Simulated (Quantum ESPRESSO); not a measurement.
# PtSe2 (Sudovikovite): what a setting does to the phonons, part 2 of 7

Wanted: convergence of the phonon frequencies of PtSe2 (Sudovikovite).

Quantum ESPRESSO 7.5; DFT LDA, scalar-relativistic, plane waves, JTH PAW pseudopotentials.

So far. Step 2 (A first look): No gap opens on this mesh, so smearing is kept; the start stands at -0.17 GPa. Step 4 (Self-consistent run for the response): The cell stands at -0.04 GPa, close enough for phonons. The relaxed cell has a = 3.744, c = 4.752 Å (conventional setting).

The database entry behind the starting cell has ideal inner coordinates that were not refined, so it need not match the best structure at ambient conditions.

## Step 5: Linear response at Γ

At q = 0 one unit cell holds all displacements; symmetry groups them into irreducible representations that are solved one by one. With smeared occupations no response to a homogeneous field can be asked.

Contents of ph.in:

```
phonons
&INPUTPH
  prefix       = 'x'
  outdir       = './tmp'
  fildyn       = 'g.dyn'
  tr2_ph       = 1.0d-18
  alpha_mix(1) = 0.4
  nmix_ph      = 8
/
0.000000000000 0.000000000000 0.000000000000
```

Run with:

```console
> OMP_NUM_THREADS=1 mpirun -n 4 ph.x -nk 4 -in ph.in > ph.out
```

Log:

```text
[banners, grids, parts of the stress and lines that vanish by symmetry left out]
[banner, memory and clock lines left out]
Program PHONON v.7.5

     ./tmp/x.save/

     file Pt.upf: wavefunction(s)  6S 0S 6P 0P 5D 0D renormalized
     file Se.upf: wavefunction(s)  0S 4P 0P renormalized

     IMPORTANT: XC functional enforced from input :
     Exchange-correlation= PW
                           (   1   4   0   0   0   0   0)
     Any further DFT definition will be discarded
     Please, verify this is what you really want

     G-vector sticks info

     Check: negative core charge=   -0.000010

     negative rho (up, down):  4.631E-04 0.000E+00
     Reading collected, re-writing distributed wavefunctions in ./tmp/

     Number and degeneracy of irreps per q-point
       N         xq(1)         xq(2)         xq(3)   N irreps
       1   0.000000000   0.000000000   0.000000000       6
        1   2   1   1   2   2

     Calculation of q =    0.0000000   0.0000000   0.0000000

     phonons

     bravais-lattice index     =            0
     lattice parameter (alat)  =       7.0753  a.u.
     unit-cell volume          =     389.3250 (a.u.)^3
     number of atoms/cell      =            3
     number of atomic types    =            2
     kinetic-energy cut-off    =      40.0000  Ry
     charge density cut-off    =     200.0000  Ry
     convergence threshold     =      1.0E-18
     beta                      =       0.4000
     number of iterations used =            8
     Exchange-correlation= PW
                           (   1   4   0   0   0   0   0)

     celldm(1)=    7.07526  celldm(2)=    0.00000  celldm(3)=    0.00000
     celldm(4)=    0.00000  celldm(5)=    0.00000  celldm(6)=    0.00000

     crystal axes: (cart. coord. in units of alat)
               a(1) = (  1.0000  0.0000  0.0000 )
               a(2) = ( -0.5000  0.8660  0.0000 )
               a(3) = (  0.0000  0.0000  1.2693 )

     reciprocal axes: (cart. coord. in units 2 pi/alat)
               b(1) = (  1.0000  0.5774 -0.0000 )
               b(2) = (  0.0000  1.1547  0.0000 )
               b(3) = (  0.0000 -0.0000  0.7879 )

     Atoms inside the unit cell:

     Cartesian axes

     site n.  atom      mass           positions (alat units)
        1  Pt    195.0840   tau(    1) = (    0.00000    0.00000    0.00000  )
        2  Se     78.9710   tau(    2) = (   -0.00000    0.57735    0.33729  )
        3  Se     78.9710   tau(    3) = (    0.50000    0.28868    0.93198  )

     Computing dynamical matrix for
                    q = (   0.0000000   0.0000000   0.0000000 )

     13 Sym.Ops. (with q -> -q+G )

     G cutoff =  253.6032  (  18581 G-vectors)     FFT grid: ( 32, 32, 45)
     G cutoff =  202.8825  (  13303 G-vectors)  smooth grid: ( 30, 30, 40)

     number of k points=   131  Marzari-Vanderbilt smearing, width (Ry)=  0.0200

     PseudoPot. # 1 for Pt read from file:
     ./pseudo/Pt.upf
     Pseudo is Projector augmented-wave + core cor, Zval = 10.0
     Shape of augmentation charge: SINC**2
     Using radial grid of 1126 points,  6 beta functions with:
                l(1) =   0
                l(2) =   0
                l(3) =   1
                l(4) =   1
                l(5) =   2
                l(6) =   2
     Q(r) pseudized with 0 coefficients

     PseudoPot. # 2 for Se read from file:
     ./pseudo/Se.upf
     Pseudo is Projector augmented-wave + core cor, Zval =  6.0
     Shape of augmentation charge: BESSEL
     Using radial grid of 1059 points,  4 beta functions with:
                l(1) =   0
                l(2) =   0
                l(3) =   1
                l(4) =   1
     Q(r) pseudized with 0 coefficients

     Mode symmetry, D_3d (-3m)  point group:

     Atomic displacements:
     There are    6 irreducible representations

     Representation     1      1 modes -  To be done

     Representation     2      2 modes -  To be done

     Representation     3      1 modes -  To be done

     Representation     4      1 modes -  To be done

     Representation     5      2 modes -  To be done

     Representation     6      2 modes -  To be done

     Alpha used in Ewald sum =   1.9000

     negative rho (up, down):  4.631E-04 0.000E+00

     Representation #   1 mode #   1

     Self-consistent Calculation

     Pert. #  1: Fermi energy shift (Ry) =    -8.0893E-02     0.0000E+00

      iter #   1   av.it.:   8.2
      thresh= 1.000E-02 alpha_mix =  0.400 |ddv_scf|^2 =  1.822E-05

     Pert. #  1: Fermi energy shift (Ry) =     1.8480E-01     0.0000E+00

      iter #   2   av.it.:  13.8
      thresh= 4.269E-04 alpha_mix =  0.400 |ddv_scf|^2 =  6.982E-06

     Pert. #  1: Fermi energy shift (Ry) =     6.3356E-03     0.0000E+00

      iter #   3   av.it.:  13.8
      thresh= 2.642E-04 alpha_mix =  0.400 |ddv_scf|^2 =  7.419E-07

     Pert. #  1: Fermi energy shift (Ry) =     4.4259E-02     0.0000E+00

      iter #   4   av.it.:  13.2
      thresh= 8.614E-05 alpha_mix =  0.400 |ddv_scf|^2 =  6.680E-09

     Pert. #  1: Fermi energy shift (Ry) =     4.3512E-02     0.0000E+00

      iter #   5   av.it.:  13.9
      thresh= 8.173E-06 alpha_mix =  0.400 |ddv_scf|^2 =  1.351E-10

     Pert. #  1: Fermi energy shift (Ry) =     4.2679E-02     0.0000E+00

      iter #   6   av.it.:  12.4
      thresh= 1.162E-06 alpha_mix =  0.400 |ddv_scf|^2 =  2.546E-11

     Pert. #  1: Fermi energy shift (Ry) =     4.2122E-02     0.0000E+00

      iter #   7   av.it.:  13.4
      thresh= 5.046E-07 alpha_mix =  0.400 |ddv_scf|^2 =  2.542E-13

     Pert. #  1: Fermi energy shift (Ry) =     4.2121E-02     0.0000E+00

      iter #   8   av.it.:  13.8
      thresh= 5.042E-08 alpha_mix =  0.400 |ddv_scf|^2 =  3.446E-14

     Pert. #  1: Fermi energy shift (Ry) =     4.2124E-02     0.0000E+00

      iter #   9   av.it.:  12.2
      thresh= 1.856E-08 alpha_mix =  0.400 |ddv_scf|^2 =  4.213E-15

     Pert. #  1: Fermi energy shift (Ry) =     4.2126E-02     0.0000E+00

      iter #  10   av.it.:  13.2
      thresh= 6.490E-09 alpha_mix =  0.400 |ddv_scf|^2 =  3.724E-17

     Pert. #  1: Fermi energy shift (Ry) =     4.2126E-02     0.0000E+00

      iter #  11   av.it.:  13.0
      thresh= 6.102E-10 alpha_mix =  0.400 |ddv_scf|^2 =  6.159E-19

     End of self-consistent calculation

     Convergence has been achieved

     Representation #   2 modes #   2   3

     Self-consistent Calculation
      iter #   1   av.it.:   7.6
      thresh= 1.000E-02 alpha_mix =  0.400 |ddv_scf|^2 =  1.919E-07
      iter #   2   av.it.:  14.4
      thresh= 4.380E-05 alpha_mix =  0.400 |ddv_scf|^2 =  2.381E-08
      iter #   3   av.it.:  15.1
      thresh= 1.543E-05 alpha_mix =  0.400 |ddv_scf|^2 =  1.263E-09
[...]
End of self-consistent calculation

     Convergence has been achieved

     Representation #   3 mode #   4

     Self-consistent Calculation
[...]
End of self-consistent calculation

     Convergence has been achieved

     Representation #   4 mode #   5

     Self-consistent Calculation
[...]
End of self-consistent calculation

     Convergence has been achieved

     Representation #   5 modes #   6   7

     Self-consistent Calculation
[...]
End of self-consistent calculation

     Convergence has been achieved

     Representation #   6 modes #   8   9

     Self-consistent Calculation
[...]
iter #   4   av.it.:  15.3
      thresh= 3.047E-06 alpha_mix =  0.400 |ddv_scf|^2 =  2.435E-11
      iter #   5   av.it.:  14.6
      thresh= 4.935E-07 alpha_mix =  0.400 |ddv_scf|^2 =  1.254E-12
      iter #   6   av.it.:  14.3
      thresh= 1.120E-07 alpha_mix =  0.400 |ddv_scf|^2 =  1.591E-13
      iter #   7   av.it.:  14.7
      thresh= 3.988E-08 alpha_mix =  0.400 |ddv_scf|^2 =  4.036E-15
      iter #   8   av.it.:  14.6
      thresh= 6.353E-09 alpha_mix =  0.400 |ddv_scf|^2 =  1.921E-17
      iter #   9   av.it.:  14.4
      thresh= 4.383E-10 alpha_mix =  0.400 |ddv_scf|^2 =  3.417E-18
      iter #  10   av.it.:  15.6
      thresh= 1.848E-10 alpha_mix =  0.400 |ddv_scf|^2 =  2.640E-20

     End of self-consistent calculation

     Convergence has been achieved

     Number of q in the star =    1
     List of q in the star:
          1   0.000000000   0.000000000   0.000000000

     Diagonalizing the dynamical matrix

     q = (    0.000000000   0.000000000   0.000000000 )

 **************************************************************************
     freq (    1) =      -0.037495 [THz] =      -1.250704 [cm-1]
     freq (    2) =       0.036297 [THz] =       1.210721 [cm-1]
     freq (    3) =       0.036297 [THz] =       1.210721 [cm-1]
     freq (    4) =       4.887624 [THz] =     163.033596 [cm-1]
     freq (    5) =       4.887624 [THz] =     163.033596 [cm-1]
     freq (    6) =       6.204186 [THz] =     206.949382 [cm-1]
     freq (    7) =       6.596428 [THz] =     220.033141 [cm-1]
     freq (    8) =       6.596428 [THz] =     220.033141 [cm-1]
     freq (    9) =       6.624590 [THz] =     220.972549 [cm-1]
 **************************************************************************

     Mode symmetry, D_3d (-3m)  point group:

     freq (   1-   1) =         -1.3  [cm-1]   --> A_2u L_2'       I
     freq (   2-   3) =          1.2  [cm-1]   --> E_u  L_3'       I
     freq (   4-   5) =        163.0  [cm-1]   --> E_g  L_3        R
     freq (   6-   6) =        206.9  [cm-1]   --> A_1g L_1        R
     freq (   7-   8) =        220.0  [cm-1]   --> E_u  L_3'       I
     freq (   9-   9) =        221.0  [cm-1]   --> A_2u L_2'       I
```

Wall time 7.3 min (4 MPI ranks of Arm Neoverse V1, shared host); 29 min of CPU time.

This step gave:

- largest acoustic frequency at the zone centre before the sum rule: -1.25 cm⁻¹
- highest optical zone-centre mode (no LO-TO term): 221.0 cm⁻¹
- lowest optical zone-centre mode: 163.0 cm⁻¹

The acoustic modes at Γ come out as far as 1.2 cm⁻¹ from zero, where they should vanish, a small numerical error.

## Step 6: Modes with the sum rule

A rigid shift of the crystal must cost nothing, but grids and finite bases break this; the acoustic sum rule is imposed before the matrix is diagonalised again.

Contents of dynmat.in:

```
&INPUT
  fildyn = 'g.dyn'
  asr    = 'crystal'
  fileig = 'dynmat.eig'
/
```

Run with:

```console
> dynmat.x -in dynmat.in > dynmat.out
```

Log:

```text
[banner, memory and clock lines left out]
Program DYNMAT v.7.5

     Reading Dynamical Matrix from file g.dyn
     ...Force constants read
     ...epsilon and Z* not read (not found on file)
     Acoustic Sum Rule: || Z*(ASR) - Z*(orig)|| =    0.000000E+00
     Acoustic Sum Rule: ||dyn(ASR) - dyn(orig)||=    3.246021E-05
     A direction for q was not specified:TO-LO splitting will be absent

     Polarizability (A^3 units)
     multiply by 1.000000 for Clausius-Mossotti correction
         0.000000    0.000000    0.000000
         0.000000    0.000000    0.000000
         0.000000    0.000000    0.000000

     IR activities are in (D/A)^2/amu units

# mode   [cm-1]    [THz]      IR
    1     -0.00   -0.0000    0.0000
    2      0.00    0.0000    0.0000
    3      0.00    0.0000    0.0000
    4    163.03    4.8876    0.0000
    5    163.03    4.8876    0.0000
    6    206.95    6.2042    0.0000
    7    220.03    6.5964    0.0000
    8    220.03    6.5964    0.0000
    9    220.98    6.6247    0.0000

[end of the log left out, with the tail of the file of modes that dynmat.x writes under the same name]
```

Wall time 0.46 s (1 thread).

Unit eigenvectors of the mass-weighted matrix after the sum rule; no LO-TO term. Modes at Γ, with each element's share of the kinetic energy:

```
mode  frequency (cm⁻¹)  Pt %  Se %
   1               0.0    55    45
   2               0.0    55    45
   3               0.0    55    45
   4             163.0     0   100
   5             163.0     0   100
   6             207.0     0   100
   7             220.0    45    55
   8             220.0    45    55
   9             221.0    45    55
```

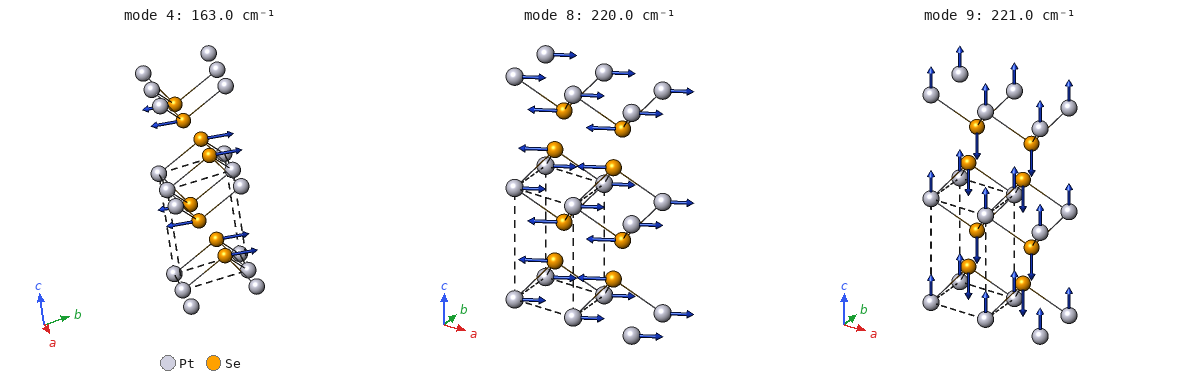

Displacement patterns of modes 4, 8 and 9 at Γ; arrows are exaggerated. Bonds to atoms that aren't drawn are left out. 2×1×2 cells are drawn. Some periodic images of atoms are drawn too.

The rule moves no optical mode by more than 0.1 cm⁻¹.

## Step 7: Ground state, cutoff 14 Ry

Energy, stress and frequencies converge at unlike rates, so the cutoff is scanned on the frequencies themselves.

Contents of scf.in:

```
&CONTROL
  calculation = 'scf'
  prefix      = 'x'
  outdir      = './tmp'
  pseudo_dir  = './pseudo'
  tprnfor     = .true.
  tstress     = .true.
/
&SYSTEM
  ibrav       = 0
  nat         = 3
  ntyp        = 2
  ecutwfc     = 14.0
  ecutrho     = 70.0
  occupations = 'smearing'
  smearing    = 'mv'
  degauss     = 0.02
/
&ELECTRONS
  conv_thr         = 1.0d-12
  mixing_beta      = 0.7
  electron_maxstep = 100
/
ATOMIC_SPECIES
 Pt    195.0840  Pt.upf
 Se     78.9710  Se.upf
CELL_PARAMETERS angstrom
     3.744064687    0.000000000    0.000000000
    -1.872032344    3.242455132    0.000000000
     0.000000000    0.000000000    4.752239874
ATOMIC_POSITIONS crystal
 Pt     0.000000000   0.000000000   0.000000000
 Se     0.333333333   0.666666667   0.265737806
 Se     0.666666667   0.333333333   0.734262194
K_POINTS automatic
 12 12 8 0 0 0
```

Run with:

```console
> OMP_NUM_THREADS=1 mpirun -n 4 pw.x -nk 4 -in scf.in > scf.out
```

Log:

```text
[banners, grids, parts of the stress and lines that vanish by symmetry left out]
[banner, memory and clock lines left out]
Program PWSCF v.7.5

[...]
kinetic-energy cutoff     =      14.0000  Ry
     charge density cutoff     =      70.0000  Ry
     scf convergence threshold =      1.0E-12
[...]
Exchange-correlation= SLA PW NOGX NOGC
                           (   1   4   0   0   0   0   0)
[...]
12 Sym. Ops., with inversion, found
[...]
number of k points=   131  Marzari-Vanderbilt smearing, width (Ry)=  0.0200
[...]
End of self-consistent calculation
[...]
the Fermi energy is    10.5831 ev
!    total energy              =   -1092.70817615 Ry
[...]
convergence has been achieved in  12 iterations
[...]
atom    1 type  1   force =     0.00000000   -0.00000000    0.00000000
     atom    2 type  2   force =     0.00000000    0.00000000    0.01092667
     atom    3 type  2   force =     0.00000000    0.00000000   -0.01092667
     Total force =     0.015453     Total SCF correction =     0.000000
[...]
total   stress  (Ry/bohr**3)                   (kbar)     P=      -21.38
[...]
XML data file, charge density, pseudopotentials, collected wavefunctions
```

The job ended after 5.3 s (4 MPI ranks).

## Step 8: Linear response at Γ, cutoff 14 Ry

It starts from a fresh copy of the ground state of step 7.

ph.in, as its differences from that of step 5:

```diff
@@ -4,3 +4,3 @@
   outdir       = './tmp'
-  fildyn       = 'g.dyn'
+  fildyn       = 's.dyn'
   tr2_ph       = 1.0d-18
```

Run with:

```console
> OMP_NUM_THREADS=1 mpirun -n 4 ph.x -nk 4 -in ph.in > ph.out
```

Log:

```text
[banners, grids, parts of the stress and lines that vanish by symmetry left out]
[banner, memory and clock lines left out]
Program PHONON v.7.5

[...]
Exchange-correlation= PW
                           (   1   4   0   0   0   0   0)
[...]
kinetic-energy cut-off    =      14.0000  Ry
     charge density cut-off    =      70.0000  Ry
     convergence threshold     =      1.0E-18
[...]
Exchange-correlation= PW
                           (   1   4   0   0   0   0   0)
[...]
q = (   0.0000000   0.0000000   0.0000000 )
     13 Sym.Ops. (with q -> -q+G )
     G cutoff =   88.7611  (   3863 G-vectors)     FFT grid: ( 20, 20, 24)
     G cutoff =   71.0089  (   2763 G-vectors)  smooth grid: ( 18, 18, 24)
     number of k points=   131  Marzari-Vanderbilt smearing, width (Ry)=  0.0200
[...]
Mode symmetry, D_3d (-3m)  point group:
[...]
Representation #   1 mode #   1
[...]
End of self-consistent calculation
[...]
Convergence has been achieved
     Representation #   6 modes #   8   9
[...]
End of self-consistent calculation
     Convergence has been achieved
[...]
q = (    0.000000000   0.000000000   0.000000000 )
[...]
freq (    1) =       0.108873 [THz] =       3.631603 [cm-1]
     freq (    2) =       0.108873 [THz] =       3.631603 [cm-1]
     freq (    3) =       0.236770 [THz] =       7.897797 [cm-1]
     freq (    4) =       5.261456 [THz] =     175.503276 [cm-1]
     freq (    5) =       5.261456 [THz] =     175.503276 [cm-1]
     freq (    6) =       6.387078 [THz] =     213.049989 [cm-1]
     freq (    7) =       6.931308 [THz] =     231.203564 [cm-1]
     freq (    8) =       6.968337 [THz] =     232.438694 [cm-1]
     freq (    9) =       6.968337 [THz] =     232.438694 [cm-1]
[...]
Mode symmetry, D_3d (-3m)  point group:
     freq (   1-   2) =          3.6  [cm-1]   --> E_u  L_3'       I
     freq (   3-   3) =          7.9  [cm-1]   --> A_2u L_2'       I
     freq (   4-   5) =        175.5  [cm-1]   --> E_g  L_3        R
     freq (   6-   6) =        213.0  [cm-1]   --> A_1g L_1        R
     freq (   7-   7) =        231.2  [cm-1]   --> A_2u L_2'       I
     freq (   8-   9) =        232.4  [cm-1]   --> E_u  L_3'       I
```

Run time: 88 s. Hardware: 4 MPI ranks.

## Step 9: Self-consistent run for the response, cutoff 20 Ry

scf.in, as its differences from that of step 7:

```diff
@@ -12,4 +12,4 @@
   ntyp        = 2
-  ecutwfc     = 14.0
-  ecutrho     = 70.0
+  ecutwfc     = 20.0
+  ecutrho     = 100.0
   occupations = 'smearing'
```

Run with:

```console
> OMP_NUM_THREADS=1 mpirun -n 4 pw.x -nk 4 -in scf.in > scf.out
```

Log:

```text
[banners, grids, parts of the stress and lines that vanish by symmetry left out]
[banner, memory and clock lines left out]
Program PWSCF v.7.5

[...]
kinetic-energy cutoff     =      20.0000  Ry
     charge density cutoff     =     100.0000  Ry
     scf convergence threshold =      1.0E-12
[...]
Exchange-correlation= SLA PW NOGX NOGC
                           (   1   4   0   0   0   0   0)
[...]
12 Sym. Ops., with inversion, found
[...]
number of k points=   131  Marzari-Vanderbilt smearing, width (Ry)=  0.0200
[...]
End of self-consistent calculation
[...]
the Fermi energy is    10.5195 ev
!    total energy              =   -1092.74397199 Ry
[...]
convergence has been achieved in  14 iterations
[...]
atom    1 type  1   force =    -0.00000000    0.00000000    0.00000000
     atom    2 type  2   force =    -0.00000000   -0.00000000    0.00598889
     atom    3 type  2   force =     0.00000000    0.00000000   -0.00598889
     Total force =     0.008470     Total SCF correction =     0.000000
[...]
total   stress  (Ry/bohr**3)                   (kbar)     P=       -2.77
[...]
XML data file, charge density, pseudopotentials, collected wavefunctions
```

Elapsed: 10 s, on 4 MPI ranks.

## Step 10: Zone-centre response, cutoff 20 Ry

It starts from a fresh copy of the ground state of step 9.

ph.in is that of step 8.

Run with:

```console
> OMP_NUM_THREADS=1 mpirun -n 4 ph.x -nk 4 -in ph.in > ph.out
```

Log:

```text
[banners, grids, parts of the stress and lines that vanish by symmetry left out]
[banner, memory and clock lines left out]
Program PHONON v.7.5

[...]
Exchange-correlation= PW
                           (   1   4   0   0   0   0   0)
[...]
kinetic-energy cut-off    =      20.0000  Ry
     charge density cut-off    =     100.0000  Ry
     convergence threshold     =      1.0E-18
[...]
Exchange-correlation= PW
                           (   1   4   0   0   0   0   0)
[...]
q = (   0.0000000   0.0000000   0.0000000 )
     13 Sym.Ops. (with q -> -q+G )
     G cutoff =  126.8016  (   6557 G-vectors)     FFT grid: ( 24, 24, 30)
     G cutoff =  101.4413  (   4711 G-vectors)  smooth grid: ( 24, 24, 25)
     number of k points=   131  Marzari-Vanderbilt smearing, width (Ry)=  0.0200
[...]
Mode symmetry, D_3d (-3m)  point group:
[...]
Representation #   1 mode #   1
[...]
End of self-consistent calculation
[...]
Convergence has been achieved
     Representation #   6 modes #   8   9
[...]
End of self-consistent calculation
     Convergence has been achieved
[...]
q = (    0.000000000   0.000000000   0.000000000 )
[...]
freq (    1) =       0.105894 [THz] =       3.532236 [cm-1]
     freq (    2) =       0.105894 [THz] =       3.532236 [cm-1]
     freq (    3) =       0.114603 [THz] =       3.822732 [cm-1]
     freq (    4) =       5.059295 [THz] =     168.759931 [cm-1]
     freq (    5) =       5.059295 [THz] =     168.759931 [cm-1]
     freq (    6) =       6.287777 [THz] =     209.737670 [cm-1]
     freq (    7) =       6.748835 [THz] =     225.116897 [cm-1]
     freq (    8) =       6.763217 [THz] =     225.596643 [cm-1]
     freq (    9) =       6.763217 [THz] =     225.596643 [cm-1]
[...]
Mode symmetry, D_3d (-3m)  point group:
     freq (   1-   2) =          3.5  [cm-1]   --> E_u  L_3'       I
     freq (   3-   3) =          3.8  [cm-1]   --> A_2u L_2'       I
     freq (   4-   5) =        168.8  [cm-1]   --> E_g  L_3        R
     freq (   6-   6) =        209.7  [cm-1]   --> A_1g L_1        R
     freq (   7-   7) =        225.1  [cm-1]   --> A_2u L_2'       I
     freq (   8-   9) =        225.6  [cm-1]   --> E_u  L_3'       I
```

Wall time 2.7 min (4 MPI ranks).

[end of part 2 of 7]

[Host names and launcher messages were left out of these logs when they were recorded.]

[Logs are printed without paths, hosts, clocks, repeated set-up lines and the standing remarks that a program may print on its own settings, such as how far it seeks lower states.]

[Hosts, paths, dates, database ids (printed as entryN), source tags and the programs' standing remarks are cut or masked in the printed files.]
